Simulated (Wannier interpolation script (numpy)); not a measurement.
# The intrinsic spin Hall effect of MoSi₂

MoSi₂ (space group I4/mmm, No. 139), a = 3.200 Å and c = 7.861 Å. Bands with spin–orbit coupling from PBE in Quantum ESPRESSO were turned into Wannier functions on 6 × 6 × 6 k-points and interpolated to 66 × 66 × 66 for the sum, with Fermi occupations at 300 K. σ^z_xy is the flow along x of spin along z, driven by a field along y. Values are in (ħ/e) S/cm and double in the other common unit, ħ/2e. Here x lies along a and z along c.

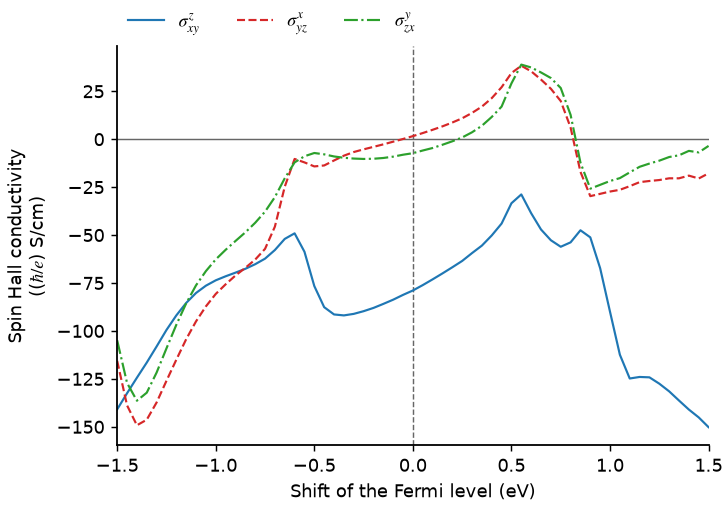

The component σ^z_xy of the neutral crystal, at zero shift, is −79 (ħ/e) S/cm. Within 0.1 eV to either side it lies between −84 and −73 (ħ/e) S/cm. σ^z_xy keeps its sign over the range shown. σ^z_xy lies farthest from zero at +1.50 eV, the edge of the range, with −150 (ħ/e) S/cm. Other potentials or Wannier functions can move such values by a tenth or more. Small kinks in the curve can come from the finite mesh. The other components shown are σ^x_yz = 2 and σ^y_zx = −7 (ħ/e) S/cm at the Fermi level, so the response depends on how spin and current lie to the crystal axes. Shifting the Fermi level leaves the bands as they are, which real doping does only roughly. Only the intrinsic part is computed, which comes from the bands of the perfect crystal; scattering at impurities adds to it in experiment.

Measured cost of this study's runs, whether or not they are used above (PBE, spin-orbit, Si2Mo, 3 atoms, cutoff 925.2 eV), on shared hosts:

| program | run | k-mesh | hardware | wall time |
| --- | --- | --- | --- | --- |
| Quantum ESPRESSO's pw.x | SCF | 9×9×9 | 4 MPI ranks of Intel Xeon Platinum 8259CL at 2.50GHz (Skylake/Cascade Lake) | 1.9 min |
| Quantum ESPRESSO's pw.x | states at fixed density | 6×6×6 | 4 MPI ranks of Intel Xeon Platinum 8259CL at 2.50GHz (Skylake/Cascade Lake) | 10 min |
| Wannier interpolation script | sums over meshes up to 66×66×66 | 6×6×6 | 4 threads of Intel Xeon Platinum 8259CL at 2.50GHz (Skylake/Cascade Lake) | 53 s |

Each time is that of one step. Some steps read the files of earlier runs, which need not all be listed here.
